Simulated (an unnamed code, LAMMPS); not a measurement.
# Free surface of ionic liquid triethylsulfonium formate with water at 340 K (81 atoms): a single point

What does DFT give for free surface of ionic liquid triethylsulfonium formate with water at 340 K (81 atoms) as built?

Main program and level: unnamed code; Kohn-Sham DFT, PBE+D4, PAW (set soft_2), plane waves.

### Step 1. Set-up

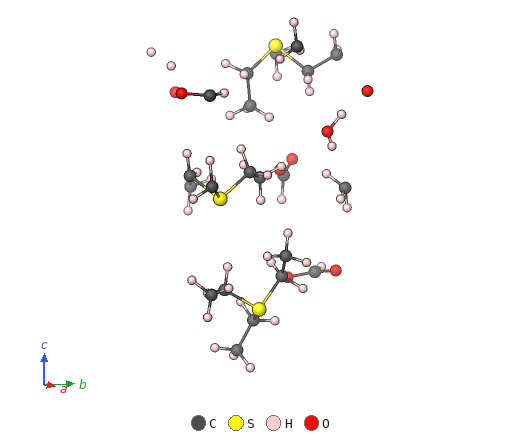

The cell as given, from the side, with the c axis up (carbon dark grey, sulfur yellow, hydrogen pink, oxygen red). Bonds to atoms that aren't drawn are left out. Some periodic images of atoms are drawn too.

The cell holds 81 atoms: 21 C, 3 S, 50 H and 7 O. Cell: a = 8.574 Å, b = 8.574 Å, c = 21.346 Å, α = 90.0°, β = 90.0°, γ = 90.0°. 3 triethylsulfonium, 3 formate, 1 H2O placed at random, at 1.02 g/cm³, as a film with 10 Å of vacuum; overlaps pushed apart, then 10 ps at 390 K with MMFF94 bonds, angles, torsions, charges and radii (Halgren, J. Comput. Chem. 17, 490 (1996)) in harmonic and 12-6 forms; SPC/E water (Berendsen, Grigera and Straatsma, J. Phys. Chem. 91, 6269 (1987)); charges of ions scaled by 0.8. Snapshot after 30 ps at 340 K and fixed volume. Vacuum lies along c.

Limits known from the start: The network of contacts between molecules at the start is that of the classical potential that made the cell, and needn't be the one that DFT or experiment would give. Sampling is at Γ alone, for a cell whose shortest periodic width is 9 Å.

### Step 2. Making the structure

A classical potential supplies the starting structure, since it reaches far longer times than DFT.

This step: classical MD, MMFF94 bonds, angles, torsions, charges and radii (Halgren, J. Comput. Chem. 17, 490 (1996)) in harmonic and 12-6 forms; SPC/E water (Berendsen, Grigera and Straatsma, J. Phys. Chem. 91, 6269 (1987)); charges of ions scaled by 0.8 (LAMMPS 22 Jul 2025 - Update 4).

Input file in.lmp:

```
# free surface of ionic liquid triethylsulfonium formate with water
units real
atom_style full
boundary p p p
bond_style harmonic
angle_style harmonic
dihedral_style opls
improper_style harmonic
special_bonds lj 0 0 0.5 coul 0 0 0.75
read_data data.lmp
neigh_modify delay 0 every 1 check yes one 4000
comm_modify cutoff 12.0
timestep 0.5
thermo_style custom step time temp pe press density
thermo_modify norm yes
# push overlapping molecules apart
pair_style soft 2.6
pair_coeff * * 0.0
variable a equal ramp(1,60)
fix ad all adapt 1 pair soft a * * v_a
velocity all create 390 229674 mom yes dist gaussian
fix lim all nve/limit 0.03
fix lan all langevin 390 390 50 229675 zero yes
thermo 1000
run 3000 post no
unfix ad
pair_style lj/cut/coul/long 7.7
pair_modify mix arithmetic
pair_coeff 1 1 0.0678 3.3680   # C
pair_coeff 2 2 0.2681 3.6400   # S
pair_coeff 3 3 0.0216 2.5400   # H
pair_coeff 4 4 0.0763 3.0960   # O
pair_coeff 5 5 0.0678 3.4070   # C
pair_coeff 6 6 0.1553 3.1660   # O
# [... 20 lines left out ...]
compute msd all msd com yes
thermo 7500
fix md all nvt temp 340 340 100
run 30000 post no
print "== T340: mean square displacement over the hold $(c_msd[4]:%.2f) A^2"
unfix md
uncompute msd
write_dump all custom T340.dump id type xs ys zs modify sort id
```

Command:

```
$ lmp -in in.lmp -log none -nocite
```

Numbers of over 12 decimals in the logs are rounded to 6 here.

Log:

```text
LAMMPS (22 Jul 2025 - Update 4)
Reading data file ...
  orthogonal box = (0 0 0) to (8.57364 8.57364 21.34624)
  81 atoms
  orthogonal box = (0 0 0) to (8.57364 8.57364 21.34624)
  74 bonds
  127 angles
  135 dihedrals
  3 impropers
WARNING: Bond/angle/dihedral extent > half of periodic box length
   Step          Time           Temp          PotEng         Press         Density
         0   0              390            0.062701415    2197.9275      0.54056942
      1000   500            419.75943      1.4285574      3681.8544      0.54056942
      2000   1000           368.50864      1.216321       3390.2822      0.54056942
      3000   1500           361.17311      1.1647166      1987.5917      0.54056942
WARNING: Bond/angle/dihedral extent > half of periodic box length
PPPM initialization ...
WARNING: System is not charge neutral, net charge = 3e-05
  G vector (1/distance) = 0.3178966
  grid = 5 5 10
  estimated relative force accuracy = 5.3998231e-05
WARNING: Bond/angle/dihedral extent > half of periodic box length
   Step          Time           Temp          PotEng         Press         Density
      3000   1500           361.17311     -0.043844156   -7620.6261      0.54056942
[... 17 lines left out ...]
WARNING: Bond/angle/dihedral extent > half of periodic box length
   Step          Time           Temp          PotEng         Press         Density
      2000   1000           380.62833     -0.42142514    -1878.0059      0.54056942
[... 5 lines left out ...]
WARNING: Bond/angle/dihedral extent > half of periodic box length
WARNING: Bond/angle/dihedral extent > half of periodic box length
   Step          Time           Temp          PotEng         Press         Density
[... 4 lines left out ...]
WARNING: Bond/angle/dihedral extent > half of periodic box length
WARNING: Bond/angle/dihedral extent > half of periodic box length
   Step          Time           Temp          PotEng         Press         Density
[... 2 lines left out ...]
     30000   29000          335.98732     -0.93261287    -1920.9339      0.54056942
     37500   36500          330.30418     -0.97045628    -537.94301      0.54056942
     45000   44000          341.33257     -0.95135662     1705.1982      0.54056942
     47000   46000          313.86237     -1.0284419      3387.4965      0.54056942
WARNING: Bond/angle/dihedral extent > half of periodic box length
== T340: mean square displacement over the hold 24.51 A^2
```

The input also reads data.lmp (atoms, bonds and types; not printed here).

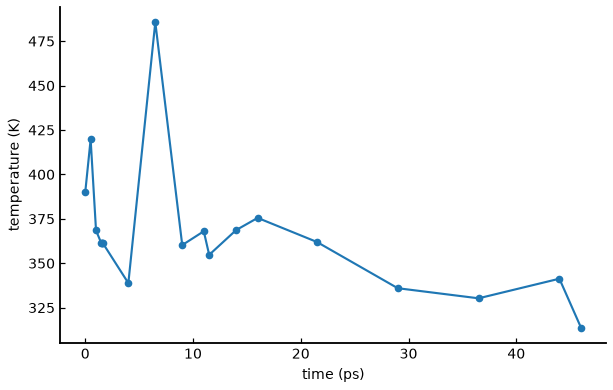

Temperature, plotted against time.

### Step 3. Plane-wave single point

The electrons are solved once, with the atoms held.

Input file input.yaml:

```yaml
crystal:
  lattice:
    - [8.57364, 0.0, 0.0]
    - [0.0, 8.57364, 0.0]
    - [0.0, 0.0, 21.34624]
  atoms:
    - { symbol: C, position: [0.48119, 0.40165, 0.43835] }
    - { symbol: C, position: [0.50702, 0.48219, 0.50107] }
    - { symbol: S, position: [0.7172, 0.4592, 0.52765] }
    - { symbol: C, position: [0.6858, 0.58942, 0.59653] }
    - { symbol: C, position: [0.82171, 0.57515, 0.64112] }
    - { symbol: C, position: [0.69502, 0.27981, 0.56903] }
    - { symbol: C, position: [0.83784, 0.17119, 0.56167] }
    - { symbol: H, position: [0.57019, 0.44919, 0.40293] }
    - { symbol: H, position: [0.49671, 0.27783, 0.44438] }
    - { symbol: H, position: [0.35741, 0.4153, 0.42485] }
    - { symbol: H, position: [0.48003, 0.60524, 0.49885] }
    - { symbol: H, position: [0.4382, 0.43265, 0.53891] }
    - { symbol: H, position: [0.57418, 0.56053, 0.62323] }
    - { symbol: H, position: [0.67912, 0.70501, 0.56975] }
    - { symbol: H, position: [0.77964, 0.5976, 0.68786] }
    - { symbol: H, position: [0.91247, 0.66369, 0.6286] }
    - { symbol: H, position: [0.8772, 0.46246, 0.64195] }
    - { symbol: H, position: [0.68796, 0.29702, 0.61713] }
    - { symbol: H, position: [0.58423, 0.21596, 0.56024] }
    - { symbol: H, position: [0.93699, 0.23876, 0.5771] }
    - { symbol: H, position: [0.87354, 0.14115, 0.51542] }
    - { symbol: H, position: [0.83087, 0.06788, 0.5929] }
    - { symbol: C, position: [0.35519, 0.96935, 0.05225] }
    - { symbol: C, position: [0.34272, 0.81853, 0.01825] }
    - { symbol: S, position: [0.26034, 0.66592, 0.07012] }
    - { symbol: C, position: [0.28333, 0.50759, 0.01355] }
    - { symbol: C, position: [0.24189, 0.53442, 0.9451] }
    - { symbol: C, position: [0.05601, 0.72091, 0.04981] }
    - { symbol: C, position: [0.9543, 0.60134, 0.08238] }
    - { symbol: H, position: [0.24233, 0.00154, 0.05996] }
    - { symbol: H, position: [0.42385, 0.06201, 0.03427] }
    - { symbol: H, position: [0.3963, 0.94438, 0.09677] }
    - { symbol: H, position: [0.45713, 0.78915, 0.00277] }
    - { symbol: H, position: [0.2688, 0.84641, 0.97387] }
    - { symbol: H, position: [0.3953, 0.46242, 0.01412] }
    - { symbol: H, position: [0.22879, 0.40515, 0.03378] }
    - { symbol: H, position: [0.31301, 0.61764, 0.92181] }
    - { symbol: H, position: [0.25768, 0.42074, 0.92559] }
    - { symbol: H, position: [0.11628, 0.5502, 0.93723] }
    - { symbol: H, position: [0.04126, 0.83712, 0.06748] }
    - { symbol: H, position: [0.03771, 0.73181, 0.00133] }
    - { symbol: H, position: [0.84087, 0.64633, 0.07229] }
    - { symbol: H, position: [0.98736, 0.50075, 0.05718] }
    - { symbol: H, position: [0.96816, 0.5811, 0.13328] }
    - { symbol: C, position: [0.60762, 0.95009, 0.77787] }
    - { symbol: C, position: [0.64647, 0.10521, 0.80796] }
    - { symbol: S, position: [0.7766, 0.23469, 0.76154] }
    - { symbol: C, position: [0.75544, 0.39963, 0.81647] }
    - { symbol: C, position: [0.60966, 0.4907, 0.80194] }
    - { symbol: C, position: [0.94912, 0.14634, 0.79067] }
    - { symbol: C, position: [0.08403, 0.25389, 0.7743] }
    - { symbol: H, position: [0.54447, 0.97677, 0.73514] }
    - { symbol: H, position: [0.55114, 0.86403, 0.80686] }
    - { symbol: H, position: [0.70672, 0.90005, 0.75681] }
    - { symbol: H, position: [0.53763, 0.1704, 0.8128] }
    - { symbol: H, position: [0.68575, 0.07923, 0.85561] }
    - { symbol: H, position: [0.74409, 0.35536, 0.86487] }
    - { symbol: H, position: [0.85289, 0.46865, 0.81164] }
    - { symbol: H, position: [0.62995, 0.60075, 0.82476] }
    - { symbol: H, position: [0.58444, 0.50197, 0.75386] }
    - { symbol: H, position: [0.51577, 0.42832, 0.82716] }
    - { symbol: H, position: [0.96792, 0.03913, 0.76561] }
    - { symbol: H, position: [0.93742, 0.13724, 0.8453] }
    - { symbol: H, position: [0.06218, 0.37183, 0.78888] }
    - { symbol: H, position: [0.10059, 0.23617, 0.72404] }
    - { symbol: H, position: [0.1962, 0.22048, 0.79466] }
    - { symbol: O, position: [0.44204, 0.9427, 0.60171] }
    - { symbol: C, position: [0.3238, 0.86021, 0.59711] }
    - { symbol: O, position: [0.30574, 0.71804, 0.58611] }
    - { symbol: H, position: [0.20758, 0.92563, 0.60551] }
    - { symbol: O, position: [0.29928, 0.67968, 0.81121] }
    - { symbol: C, position: [0.16538, 0.73347, 0.79714] }
    - { symbol: O, position: [0.06814, 0.80511, 0.8289] }
    - { symbol: H, position: [0.134, 0.73125, 0.7456] }
    - { symbol: O, position: [0.07864, 0.17454, 0.97204] }
    - { symbol: C, position: [0.93551, 0.13734, 0.98133] }
    - { symbol: O, position: [0.87922, 0.99976, 0.9856] }
    - { symbol: H, position: [0.85064, 0.23628, 0.98449] }
    - { symbol: O, position: [0.83198, 0.79678, 0.90082] }
    - { symbol: H, position: [0.8529, 0.8677, 0.93706] }
    - { symbol: H, position: [0.9237, 0.7974, 0.87189] }
kpoints:
  mp_grid: { grid: [1, 1, 1] }
hamiltonian:
  xc: pbe
  dispersion: d4
scf:
  occupations: { method: fixed }
output:
  forces: true
  populations: true
  dos:
    method: { smearing: { sigma: 0.1 } }
    de: 0.1
    projected: { site_lists: { C: [C], H: [H], O: [O], S: [S] } }
  eigenvalues: true
  write_density: true
  write_potential: true
  volumetric_format: npy
```

Command:

```
$ dft run input.yaml --threads 8 --pin off --max-ram 15872MiB --backend cpu --events-out ev --progress --plain --runs-dir out
```

Log:

```text
Engine: dft, aarch64-unknown-linux-gnu
Pseudopotentials: kind: paw
Pseudopotential: C, paw, valence charge 4, recommended cutoff 420 eV (normal), C.paw
Pseudopotential: S, paw, valence charge 6, recommended cutoff 420 eV (normal), S.paw
Pseudopotential: H, paw, valence charge 1, recommended cutoff 420 eV (normal), H.paw
Pseudopotential: O, paw, valence charge 6, recommended cutoff 420 eV (normal), O.paw
[... 5 lines on functional and potentials left out ...]
Crystal: 81 atoms, lattice volume = 1569.105 Å³
Basis set: ecut = 420 eV, 30647 PW (Γ), exchange–correlation on 120×120×288 points (8 copies of the dense FFT grid, shifted against one another)
Bands: 178, of which v1, the nominal top of the filled ones, is band 97 counted from 1 (96 counted from 0)
Symmetry: 1 space group operations
Space group: P1 (ITA 1), of the structure as read, at distance tolerance 1.2e-4 Å
k-points: 1
[... 9 lines on functional and potentials left out ...]
Initial density: superposition of atomic densities (neutral atoms: chi_scale 0, normalization atom), corrected by the library's trained network
Initial wavefunctions: pseudopotential atomic-orbital guess
Functional: x = pbe(κ = 0.804, μ = 0.219515), c = pbe(β = 0.066725)
SCF iter   1: F=—  HF=-12746.163366 eV  |F-HF|=—  |Δ(HF+E_count)|=         —  Δρ=6.18e-3  dr2=1.75e0  ethr=1.77e-3  ⟨swp⟩=5.0  Hψ=654  notcnv=0  defer=78
preconditioner: auto → Resta (q_TF=auto, 1.926 Å⁻¹)  ε∞=1.9  [insulator: Δε(μ)=2.920 eV  Ē_g=13.391 eV  n_scr=200 (ndim 8)  ℏωp=12.6 eV  f_vac=0.507  ε∞_Penn≈1.9  vacuum switching on, ρ_ref=1.3e-2 e/Å³]
SCF iter   2: F=—  HF=-12745.535796 eV  |F-HF|=—  |Δ(HF+E_count)|=   6.28e-1  Δρ=3.65e-3  dr2=2.45e-1  ethr=9.03e-4  ⟨swp⟩=2.0  Hψ=300  notcnv=0  defer=79
SCF iter   3: F=—  HF=-12745.464986 eV  |F-HF|=—  |Δ(HF+E_count)|=   7.08e-2  Δρ=1.55e-3  dr2=5.88e-2  ethr=1.27e-4  ⟨swp⟩=2.0  Hψ=304  notcnv=0  defer=79
SCF iter   4: F=—  HF=-12745.453845 eV  |F-HF|=—  |Δ(HF+E_count)|=   1.11e-2  Δρ=1.08e-3  dr2=1.61e-2  ethr=3.03e-5  ⟨swp⟩=2.0  Hψ=204  notcnv=0  defer=79
SCF iter   5: F=—  HF=-12745.451729 eV  |F-HF|=—  |Δ(HF+E_count)|=   2.12e-3  Δρ=4.43e-4  dr2=2.70e-3  ethr=8.28e-6  ⟨swp⟩=2.0  Hψ=304  notcnv=0  defer=79
SCF iter   6: F=—  HF=-12745.451402 eV  |F-HF|=—  |Δ(HF+E_count)|=   3.27e-4  Δρ=1.30e-4  dr2=1.81e-4  ethr=1.39e-6  ⟨swp⟩=3.0  Hψ=203  notcnv=0  defer=75
SCF iter   7: F=—  HF=-12745.451465 eV  |F-HF|=—  |Δ(HF+E_count)|=   6.37e-5  Δρ=3.94e-5  dr2=1.71e-5  ethr=9.32e-8  ⟨swp⟩=2.0  Hψ=201  notcnv=0  defer=75
SCF iter   8: F=—  HF=-12745.451735 eV  |F-HF|=—  |Δ(HF+E_count)|=   2.70e-4  Δρ=1.56e-5  dr2=2.67e-6  ethr=8.82e-9  ⟨swp⟩=2.0  Hψ=201  notcnv=0  defer=73
SCF iter   9: F=—  HF=-12745.451736 eV  |F-HF|=—  |Δ(HF+E_count)|=   9.67e-7  Δρ=7.90e-6  dr2=7.99e-7  ethr=1.38e-9  ⟨swp⟩=3.0  Hψ=204  notcnv=0  defer=73
SCF iter  10: F=-12745.451736 eV  HF=-12745.451736 eV  |F-HF|=3.09e-8  |Δ(HF+E_count)|=   4.26e-8  Δρ=1.95e-6  dr2=3.73e-8  ethr=5.15e-11  ⟨swp⟩=25.0  Hψ=1927  notcnv=0
SCF 1 converged in 10 iterations: F = -12745.451736 eV  dr2 = 3.73e-8
  greatest PAW one-centre occupation: 0.872 electrons in one spin orbital (limit 2), on the O atom at site 72 (counted from 0), in its partial waves of l = 0
WARN: The output density's exchange-correlation potential varies sharply where the density is thin. Do not read a vacuum level from v_tot or v_xc, or from such a field of the output density. On a cell that repeats whose density bears no net charge and no dipole along the vacuum's axis use v_es (v_loc + v_h of the components); [...]
SCF converged after 10 iterations
Free energy (F): -12745.451736 eV
Harris-Foulkes:  -12745.451736 eV  (|F-HF|=3.09e-8)
Internal energy: -12745.451736 eV  (E = F + TS)
E sigma→0 (E₀):  -12745.451736 eV
Fermi energy:    -1.150989 eV
--- Per-component energies (eV) ---
  E_band       = -1832.587522
  E_kinetic    = 4156.514305
  E_local      = -34965.288237  (includes V_loc(G=0)·N_el)
  E_nonlocal   = 1080.840481
  E_hartree    = 15543.699449
  E_xc         = -2264.151629
  E_vxc        = -2745.701166  (∫ρ·V_xc dr)
  E_paw        = -5024.656308  (= ΣΔE_a)
  E_vpaw       = -446.303695  (= ΣTr[D̂ρ^β])
  E_aug_tail   = -0.051208  (compensation charges beyond the density's cutoff)
  E_ewald      = 8730.476254
  E_disp       = -2.834841  (pairwise vdW)
  E_smearing   = -0.000000  (= −TS)
  E_closure    = -0.000000  (closes the sum)
  Σ components = -12745.451736   (vs F -12745.451736, Δ=0.00e0)
--- Forces (eV/Å), atoms counted from 1 ---
  atom   1  C      0.78230336     0.75334544    -0.18865364
  atom   2  C      0.51964602    -0.50706830    -0.75302195
  atom   3  S     -2.36940854     0.53462112     0.99384483
  atom   4  C     -0.20198149     0.76018716    -0.47603681
  atom   5  C      0.84793956     1.50859139    -0.63961440
  atom   6  C      0.31841743    -2.97031087    -1.47790789
  atom   7  C     -0.13993328     0.55063583     0.99618234
  atom   8  H     -1.32491860    -0.57437801     0.60919565
  atom   9  H      0.29142146    -0.74214651    -0.16516716
  atom  10  H      0.40442310     0.32009608    -0.24173638
  atom  11  H      0.18104311     0.61767836     0.22359159
  atom  12  H     -0.07786330    -0.05482194     0.25564942
  atom  13  H      0.60273688     0.27627509    -1.43111325
  atom  14  H     -0.28167847    -0.83694893     1.29213665
[...]
atom  80  H      0.15199536    -0.17210160    -0.76469002
  atom  81  H     -0.23975971     0.16056703     0.58355715
  max |Σ_I F_I| component: 1.08e-4 eV/Å
--- Band table (eV) ---
  k-point 0: bands = ["-21.6853", "-21.6820", "-21.5508", "-20.1781", [... 162 levels ...], "6.3337", "6.4278", "6.4807", "6.5279", "6.5663", "6.5887", "6.6441", "6.7231", "6.8096", "6.8489", "6.9544", "7.0401"]
--- Löwdin populations: 81 sites ---
  site symbol       q [e]
     0      C      4.4544
     1      C      4.3073
     2      S      5.2731
[...]
80      H      0.6264
  spilling = 0.015587 (of n_electrons = 194.000000)
```

Elapsed: 5 s, on 8 threads of Arm Neoverse V2, shared host; peak memory 1.3 GiB.

In the SCF lines HF is the Harris–Foulkes energy and dr2 the Hartree energy of the density residual, in eV; the loop may stop once dr2 is under the threshold and the program's other checks hold. Hψ counts applications of the Hamiltonian.

The program notes that the exchange-correlation potential is rough where the density is thin.

The run gave:

```yaml
free_energy: -12745.4517 eV
free_energy_per_atom: -157.3513 eV/atom
scf_cycles: 10
r_m_s_force_component: 0.9292 eV/Å
longest_force: 3.333 eV/Å
fermi_energy: -1.151 eV
spacing_of_highest_filled_and_lowest_empty_level: 1.073 eV
spilling_of_the_projection: 0.01559
```

Neighbours are counted within 1.34 Å (H-C), 1.21 Å (H-O), 1.85 Å (C-C), 1.68 Å (C-O), 2.21 Å (C-S).

Length of the force by element and coordination:

```
element  coordination  atoms  mean length of the force (eV/Å)  spread  least   most
      C           all     21                             1.83   0.715  0.919   3.33
      C             3      3                             2.05   0.370   1.76   2.57
      C             4     18                             1.80   0.751  0.919   3.33
      H           all     50                             1.17   0.710   0.23   3.31
      O           all      7                             1.22   0.284  0.766   1.53
      O             1      6                             1.29   0.233  0.887   1.53
      O             2      1                            0.766       0  0.766  0.766
      S           all      3                             2.78   0.263   2.57   3.16
```

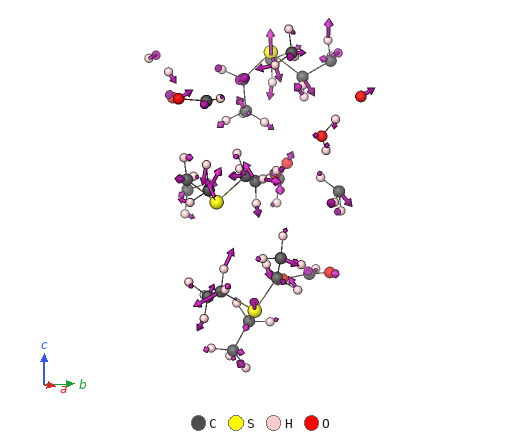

Forces as arrows; the longest in the cell is 3.33 eV/Å. Bonds to atoms that aren't drawn are left out. Some periodic images of atoms are drawn too.

Löwdin charges by element and coordination (they lack the spilled electrons, 0.037 e an atom on average):

```
element  coordination  atoms  mean charge (e)  spread   least    most
      C           all     21           -0.285   0.298  -0.499   0.452
      C             3      3            0.427    0.02   0.403   0.452
      C             4     18           -0.404  0.0709  -0.499  -0.286
      H           all     50            0.218  0.0542  0.0161   0.374
      O           all      7           -0.585   0.096  -0.814  -0.508
      O             1      6           -0.546  0.0217  -0.572  -0.508
      O             2      1           -0.814       0  -0.814  -0.814
      S           all      3            0.731  0.0146   0.715   0.750
```

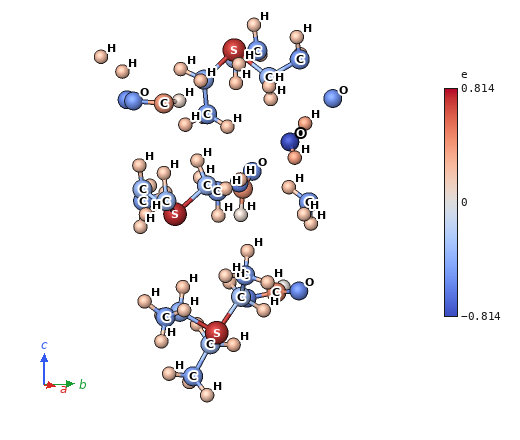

Atoms coloured by Löwdin charge. Bonds to atoms that aren't drawn are left out. Some periodic images of atoms are drawn too.

(Continued in part 2 of 2.)

[Logs are printed without paths, hosts, clocks, repeated set-up lines and the standing remarks that a program may print on its own settings, such as how far it seeks lower states.]

[Hosts, paths, dates, database ids (printed as entryN), source tags and the programs' standing remarks are cut or masked in the printed files.]

[The MMFF94 radii named for the starting cell were scaled by 0.96; in molecules described by MMFF94, hydrogen bound to N, O or S took a small fixed 12-6 site in their place.]
